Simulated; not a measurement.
## AlNi₃: single-point calculation

The run: single-point calculation of AlNi₃ (4 atoms in the cell). Method and program: DFT PBE, scalar-relativistic, plane waves, PAW, PAW set soft_1, spin-polarised.

The structure derives from a Materials Project entry. Figures and captions count atoms from 1; the log counts them from 0 in places.

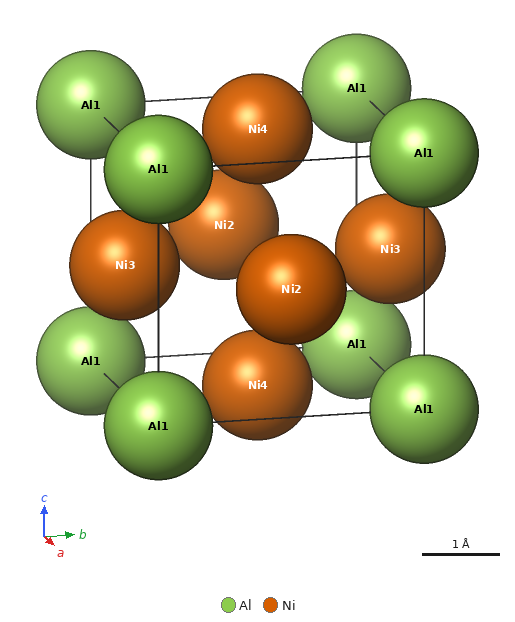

The input geometry (spheres-only view of the cell of the calculation, seen slightly off an axis; atoms are numbered from 1 in the order of the input).

**Input**
```yaml
crystal:
  lattice:
    - [3.5664021543, 0.0, 0.0]
    - [0.0, 3.5664021543, 0.0]
    - [0.0, 0.0, 3.4355151952]
  atoms:
    - { symbol: Al, position: [0.0, 0.0, 0.0] }
    - { symbol: Ni, position: [0.0, 0.5, 0.5], spin: 0.3 }
    - { symbol: Ni, position: [0.5, 0.0, 0.5], spin: 0.3 }
    - { symbol: Ni, position: [0.5, 0.5, 0.0], spin: 0.3 }
basis:
  ecutwfc: 520.0
kpoints:
  mp_grid: { grid: [12, 12, 12] }
hamiltonian:
  xc: pbe
  pseudopotentials: { kind: paw, paw: { folder: soft_1 } }
scf:
  occupations: { method: gaussian, width: 0.15 }
output:
  forces: true
  stress: true
  eigenvalues: true
  populations: true
  write_density: true
  write_potential: true
  elf: true
  volumetric_format: npy
magnetization:
  spin_polarized: true
```

Machine: 4 threads of Arm Neoverse N1, 98 GiB of memory available, shared host.

Launched with:
```bash
dft run input.yaml --threads 4 --pin off --max-ram 8192MiB --backend cpu --events-out ev --progress --plain --runs-dir out
```

**The program's output**
```
Engine: dft, aarch64-unknown-linux-gnu
Pseudopotentials: kind: paw
Pseudopotential: Al, paw, valence charge 3, recommended cutoff 420 eV (normal), [file]
Pseudopotential: Ni, paw, valence charge 18, recommended cutoff 420 eV (normal), [file]
Functional definition: PBE
  parameter kappa = 0.804
  parameter beta = 0.06672455060314922
  exchange = pbe_x(kappa = kappa, mu = beta*pi^2/3)
  correlation = pbe_c(beta = beta)
Crystal: 4 atoms, lattice volume = 43.697 Å³
Basis set: ecut = 520 eV, 1205 PW (Γ), exchange–correlation on 54×54×54 points (8 copies of the dense FFT grid, shifted against one another)
Bands: 35, of which v1, the nominal top of the filled ones, is band 29 counted from 1 (28 counted from 0)
Symmetry: 16 space group operations
Space group: P4/mmm (ITA 123), of the structure as read, at distance tolerance 3.5e-5 Å
Magnetic group: BNS 123.339 (UNI 999), of the structure as read, at distance tolerance 3.5e-5 Å
k-points: 196 of 1728
Non-local potential: Al, projectors of the file, l = 0: 2, l = 1: 2, l = 2: 1
Non-local potential: Ni, projectors of the file, l = 0: 3, l = 1: 2, l = 2: 3, l = 3: 1
PAW form: soft (Blöchl's): semilocal exchange-correlation on the pseudo side does not see the compensation charge
PAW one-centre angular grid: Al, 110 points (default); XC on 64 Gauss nodes
PAW one-centre angular grid: Ni, 590 points (default); XC on 64 Gauss nodes
Initial density: superposition of atomic densities (chi_scale 0.1, normalization cell)
Starting moments: Σ|m| = 0.9 μB on 3 of 4 sites
Initial wavefunctions: pseudopotential atomic-orbital guess
Functional: x = pbe(κ = 0.804, μ = 0.2195149727645171), c = pbe(β = 0.06672455060314922)
SCF iter   1: F=—  HF=-18055.744295 eV  |F-HF|=—  |Δ(HF+E_count)|=         —  Δρ=4.97e-2 (↑4.97e-2 ↓4.18e-2)  dr2=1.91e0  dr2_m=2.34e-2  M=0.594 μB ∫|m|=0.697 μB  β_m=0.30  ethr=3.10e-3  ⟨swp⟩=5.0  Hψ=54722  notcnv=0
Mixer restart at iter 1: flushing history
preconditioner: auto → Kerker (q_TF=auto, 2.852 Å⁻¹)  [metal: Δε(μ)=0.003 eV  Ē_g=7.226 eV  σ=0.150 eV  W_gap=0.01  n_scr=18 (ndim 8)  ℏωp=32.3 eV  f_vac=0.000  D(μ)=4.03/eV (n_scr^D=56)]
spin=Collinear: Kerker preconditioning applied to the charge; magnetization (m = ρ↑ − ρ↓) channel mixes plain (no charge-response kernel on spin).
SCF iter   2: F=—  HF=-18055.515867 eV  |F-HF|=—  |Δ(HF+E_count)|=   2.28e-1  Δρ=1.53e-2 (↑1.35e-2 ↓1.53e-2)  dr2=2.48e-1  dr2_m=9.74e-3  M=0.739 μB ∫|m|=0.852 μB  β_m=0.30  ethr=3.10e-3  ⟨swp⟩=2.9  Hψ=24479  notcnv=0  defer=502
SCF iter   3: F=—  HF=-18056.557613 eV  |F-HF|=—  |Δ(HF+E_count)|=    1.04e0  Δρ=1.38e-2 (↑1.38e-2 ↓1.26e-2)  dr2=2.86e-1  dr2_m=6.86e-3  M=0.742 μB ∫|m|=0.867 μB  β_m=0.65  ethr=4.35e-4  ⟨swp⟩=2.6  Hψ=21091  notcnv=0  defer=500
SCF iter   4: F=—  HF=-18058.253105 eV  |F-HF|=—  |Δ(HF+E_count)|=    1.70e0  Δρ=2.35e-2 (↑1.86e-2 ↓2.35e-2)  dr2=6.78e-1  dr2_m=3.31e-3  M=0.643 μB ∫|m|=0.794 μB  β_m=0.42  ethr=4.35e-4  ⟨swp⟩=2.2  Hψ=22638  notcnv=0  defer=501
SCF iter   5: F=—  HF=-18058.286157 eV  |F-HF|=—  |Δ(HF+E_count)|=   3.31e-2  Δρ=8.43e-3 (↑4.56e-3 ↓8.43e-3)  dr2=6.12e-2  dr2_m=4.26e-3  M=0.642 μB ∫|m|=0.779 μB  β_m=0.60  ethr=4.35e-4  ⟨swp⟩=2.0  Hψ=23263  notcnv=0  defer=511
SCF iter   6: F=—  HF=-18058.368380 eV  |F-HF|=—  |Δ(HF+E_count)|=   8.22e-2  Δρ=7.54e-3 (↑3.77e-3 ↓7.54e-3)  dr2=2.41e-2  dr2_m=1.90e-3  M=0.588 μB ∫|m|=0.736 μB  β_m=0.80  ethr=1.07e-4  ⟨swp⟩=2.0  Hψ=22982  notcnv=0  defer=517
SCF iter   7: F=—  HF=-18058.384619 eV  |F-HF|=—  |Δ(HF+E_count)|=   1.62e-2  Δρ=4.67e-3 (↑3.85e-3 ↓4.67e-3)  dr2=1.79e-2  dr2_m=9.36e-5  M=0.624 μB ∫|m|=0.781 μB  β_m=0.61  ethr=4.23e-5  ⟨swp⟩=2.0  Hψ=27602  notcnv=0  defer=512
SCF iter   8: F=—  HF=-18058.383813 eV  |F-HF|=—  |Δ(HF+E_count)|=   8.06e-4  Δρ=1.49e-3 (↑1.49e-3 ↓1.42e-3)  dr2=2.28e-3  dr2_m=1.31e-5  M=0.625 μB ∫|m|=0.784 μB  β_m=0.56  ethr=3.15e-5  ⟨swp⟩=2.1  Hψ=20231  notcnv=0  defer=512
SCF iter   9: F=—  HF=-18058.385019 eV  |F-HF|=—  |Δ(HF+E_count)|=   1.21e-3  Δρ=4.86e-4 (↑4.86e-4 ↓4.14e-4)  dr2=2.82e-4  dr2_m=2.12e-6  M=0.627 μB ∫|m|=0.787 μB  β_m=0.78  ethr=4.00e-6  ⟨swp⟩=2.0  Hψ=18609  notcnv=0  defer=512
SCF iter  10: F=—  HF=-18058.385890 eV  |F-HF|=—  |Δ(HF+E_count)|=   8.71e-4  Δρ=5.20e-4 (↑2.20e-4 ↓5.20e-4)  dr2=1.72e-4  dr2_m=1.01e-5  M=0.630 μB ∫|m|=0.789 μB  β_m=0.89  ethr=4.94e-7  ⟨swp⟩=2.0  Hψ=19900  notcnv=0  defer=512
SCF iter  11: F=—  HF=-18058.385960 eV  |F-HF|=—  |Δ(HF+E_count)|=   6.99e-5  Δρ=7.04e-5 (↑7.04e-5 ↓5.82e-5)  dr2=3.99e-6  dr2_m=4.64e-7  M=0.632 μB ∫|m|=0.792 μB  β_m=0.84  ethr=3.01e-7  ⟨swp⟩=2.0  Hψ=19711  notcnv=0  defer=512
SCF iter  12: F=—  HF=-18058.385960 eV  |F-HF|=—  |Δ(HF+E_count)|=   3.10e-9  Δρ=5.29e-5 (↑3.36e-5 ↓5.29e-5)  dr2=2.15e-6  dr2_m=5.11e-8  M=0.632 μB ∫|m|=0.792 μB  β_m=0.92  ethr=7.00e-9  ⟨swp⟩=2.0  Hψ=22892  notcnv=0  defer=512
SCF iter  13: F=—  HF=-18058.385961 eV  |F-HF|=—  |Δ(HF+E_count)|=   6.58e-7  Δρ=6.09e-5 (↑4.50e-5 ↓6.09e-5)  dr2=3.44e-6  dr2_m=2.65e-8  M=0.632 μB ∫|m|=0.793 μB  β_m=0.96  ethr=3.78e-9  ⟨swp⟩=1.0  Hψ=13721  notcnv=0  defer=512
SCF iter  14: F=—  HF=-18058.385961 eV  |F-HF|=—  |Δ(HF+E_count)|=   3.60e-7  Δρ=8.02e-6 (↑8.02e-6 ↓5.90e-6)  dr2=5.24e-8  dr2_m=5.34e-10  M=0.632 μB ∫|m|=0.793 μB  β_m=0.98  ethr=3.78e-9  ⟨swp⟩=2.1  Hψ=18622  notcnv=0  defer=512
SCF iter  15: F=-18058.385961 eV  HF=-18058.385961 eV  |F-HF|=2.69e-8  |Δ(HF+E_count)|=   9.50e-9  Δρ=5.70e-6 (↑3.77e-6 ↓5.70e-6)  dr2=2.76e-8  dr2_m=3.87e-10  M=0.632 μB ∫|m|=0.793 μB  ethr=9.19e-11  ⟨swp⟩=10.6  Hψ=93195  notcnv=0
SCF 1 converged in 15 iterations: F = -18058.385961 eV  dr2 = 2.76e-8
  greatest PAW one-centre occupation: 1.001 electrons in one spin orbital (limit 2), on the Ni atom at site 1 (counted from 0), in its partial waves of l = 1
```

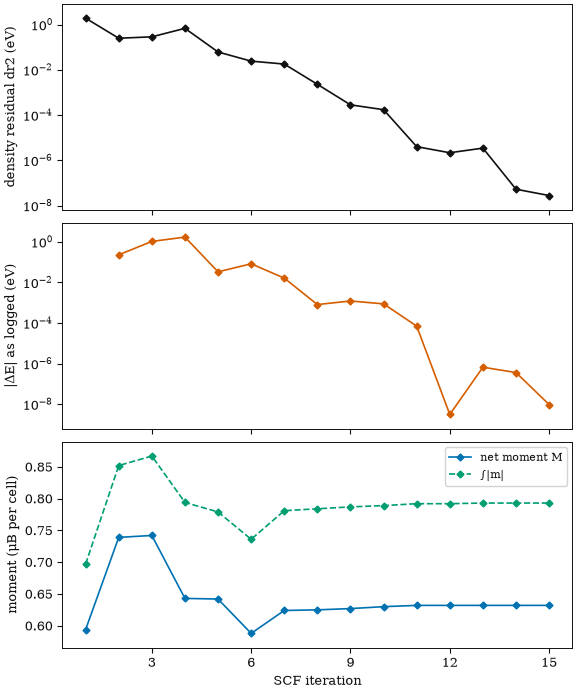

Convergence of the self-consistent field: density residual dr2, size of the energy change and magnetic moment against the SCF iteration. The residual comes down, with one marked jump up, by a factor of about 2.5, at step 4. The net moment starts and ends at 0.6 μB per cell.

```
SCF converged after 15 iterations
Magnetization: 0.6319 μB (28.8159 up, 28.1841 down)
Absolute magnetization: 0.7927 μB (∫|ρ↑−ρ↓|, with the PAW one-centre terms)
Spin contamination: 0.0127 ħ² per cell (⟨S²⟩ above its minimum at these occupations)
Per-site moments (μB) at R_I (Å): [(-0.014126181144997746, 1.0213434397679753), (0.23020729373113344, 1.0213434397679753), (0.2302072937311328, 1.0213434397679753), (0.24316231917937822, 1.0213434397679753)]
Free energy (F): -18058.385961 eV
Harris-Foulkes:  -18058.385961 eV  (|F-HF|=2.69e-8)
Internal energy: -18058.346274 eV  (E = F + TS)
E sigma→0 (E₀):  -18058.366117 eV
Entropy (-TS):   -0.039687 eV (-9.922 meV/atom)
Fermi energy:    16.307474 eV
--- Per-component energies (eV) ---
  E_band       = -910.464283
  E_kinetic    = 1050.338876
  E_local      = -9767.880382  (includes V_loc(G=0)·N_el)
  E_nonlocal   = -342.268004
  E_hartree    = 5212.706975
  E_xc         = -379.862070
  E_vxc        = -470.819815  (∫ρ·V_xc dr)
  E_paw        = -5441.970943  (= ΣΔE_a)
  E_vpaw       = -1805.270575  (= ΣTr[D̂ρ^β])
  E_aug_tail   = 0.001222  (compensation charges beyond the density's cutoff)
  E_ewald      = -8389.411946
  E_smearing   = -0.039687  (= −TS)
  E_closure    = 0.000000  (closes the sum)
  Σ components = -18058.385961   (vs F -18058.385961, Δ=0.00e0)
--- Forces (eV/Å), atoms counted from 1 ---
  atom   1  Al    -0.00000000     0.00000000     0.00000000
  atom   2  Ni     0.00000000     0.00000000     0.00000000
  atom   3  Ni     0.00000000    -0.00000000    -0.00000000
  atom   4  Ni    -0.00000000    -0.00000000    -0.00000000
  max |Σ_I F_I| component: 7.89e-29 eV/Å
--- Stress (GPa, compression-positive) ---
        6.376456       0.000000      -0.000000
        0.000000       6.376456       0.000000
       -0.000000       0.000000       9.610528
  P = ⅓ Tr σ = 7.4545 GPa (74.545 kbar)
--- Band table (eV; the first three rows and the last of 392) ---
  k-point 0 ↑: bands = ["-86.8600", "-86.8342", "-86.8071", "-47.3144", "-47.3144", "-47.3107", "-47.2399", "-47.2307", "-47.2307", "-47.1603", "-47.1603", "-47.1508", "6.0769", "11.7834", "12.4593", "12.5189", "12.8452", "12.8823", "12.8823", "14.8412", "14.8412", "14.9858", "15.6519", "15.8253", "16.0660", "16.1725", "16.3125", "16.3125", "16.8626", "16.8626", "17.6973", "22.7509", "23.0555", "24.0729", "28.5108"]
  k-point 1 ↑: bands = ["-86.8596", "-86.8342", "-86.8075", "-47.3130", "-47.3130", "-47.3085", "-47.2400", "-47.2305", "-47.2305", "-47.1620", "-47.1620", "-47.1533", "6.1685", "11.8200", "12.4717", "12.5193", "12.8689", "12.8942", "12.8942", "14.7825", "14.7825", "14.9602", "15.6550", "15.7814", "16.0252", "16.0252", "16.0346", "16.1726", "17.2718", "17.2718", "17.2884", "22.7470", "23.1642", "24.5814", "28.3586"]
  k-point 2 ↑: bands = ["-86.8585", "-86.8342", "-86.8086", "-47.3091", "-47.3091", "-47.3021", "-47.2404", "-47.2295", "-47.2295", "-47.1669", "-47.1669", "-47.1607", "6.4411", "11.8909", "12.3279", "12.6924", "12.9281", "12.9281", "12.9370", "14.6289", "14.6289", "14.8871", "15.6376", "15.6625", "15.6732", "15.6732", "15.9415", "16.1730", "16.4577", "17.9760", "17.9760", "22.7353", "23.3070", "25.8951", "27.2544"]
  k-point 195 ↓: bands = ["-86.5523", "-86.5523", "-86.5067", "-47.0540", "-47.0389", "-47.0389", "-47.0158", "-46.9419", "-46.8950", "-46.8950", "-46.8462", "-46.8032", "10.5328", "12.3620", "12.3620", "12.3692", "14.0440", "14.1787", "14.1787", "14.3208", "14.4606", "14.4606", "15.0927", "15.0927", "15.1460", "15.2878", "15.4715", "15.9917", "16.3888", "16.3888", "16.4750", "19.9945", "20.5773", "20.5773", "20.7777"]
--- Löwdin populations: 4 sites ---
  site symbol       q [e]    m [muB]
     0     Al      3.5430    -0.0380
     1     Ni     17.6226     0.2269
     2     Ni     17.6226     0.2269
     3     Ni     17.6243     0.2403
  spilling = 0.010306 (of n_electrons = 57.000000)
```

**File populations.tsv**
```
# site	symbol	l	j	q_up	q_dn
# orbitals = lowdin
# n_electrons = 57.000000
# spilling = 0.010306
0	Al	0_3S	-	0.572911	0.571573
0	Al	1_3P	-	1.179623	1.218918
1	Ni	0_3S	-	0.993138	0.993224
1	Ni	0_4S	-	0.353480	0.358612
1	Ni	1_3P	-	2.994438	2.994639
1	Ni	2_3D	-	4.583724	4.351374
2	Ni	0_3S	-	0.993138	0.993224
2	Ni	0_4S	-	0.353480	0.358612
2	Ni	1_3P	-	2.994438	2.994639
2	Ni	2_3D	-	4.583724	4.351374
3	Ni	0_3S	-	0.993715	0.993796
3	Ni	0_4S	-	0.360024	0.365428
3	Ni	1_3P	-	2.995173	2.995355
3	Ni	2_3D	-	4.583380	4.337398
```

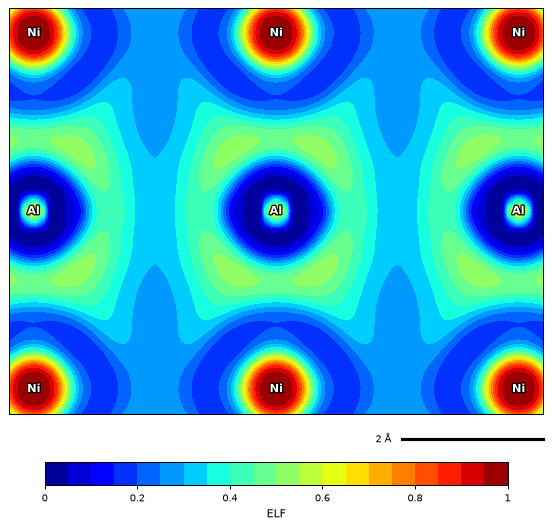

ELF on the (110) plane of the conventional cell. Al–Ni (2.52 Å): the ELF is about 0.35 at the midpoint, which marks metallic bonding. The strong features right at Ni lie inside the PAW spheres (semicore, d or f shells) and say nothing about bonding. The fields are those of the smooth PAW valence density.

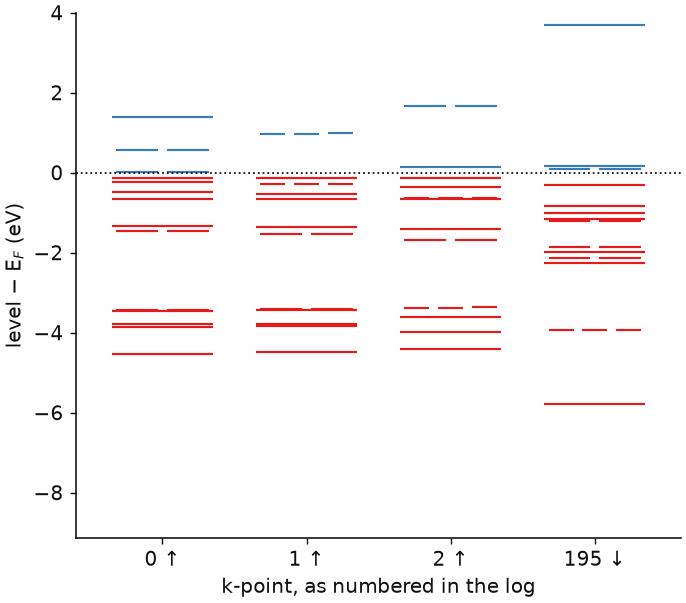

Kohn–Sham levels near the Fermi level (dotted) at the few k-points that the log prints; levels within 0.02 eV of each other stand side by side. The system is metallic on the full mesh.

**Results in brief**

| quantity | value |
| --- | --- |
| outcome | converged |
| space group (tolerance 0.01 Å) | P4/mmm (123) |
| electrons treated | 57 |
| free energy | −18058.3860 eV |
| Fermi energy | 16.307 eV |
| gap on the k-point mesh | none (metallic) |
| net moment of the cell | 0.63 μB |
| integrated absolute moment | 0.79 μB |
| pressure | 7.45 GPa |
| largest force (length of the vector) | under 0.001 eV/Å |
| wall time | 47 s (CPU time 3 min) |
| peak memory | 0.83 GiB |

**Notes**

The electronic state found may not be the lowest one. The cell is under a pressure of 7.5 GPa at this level, so it is not at its equilibrium volume.
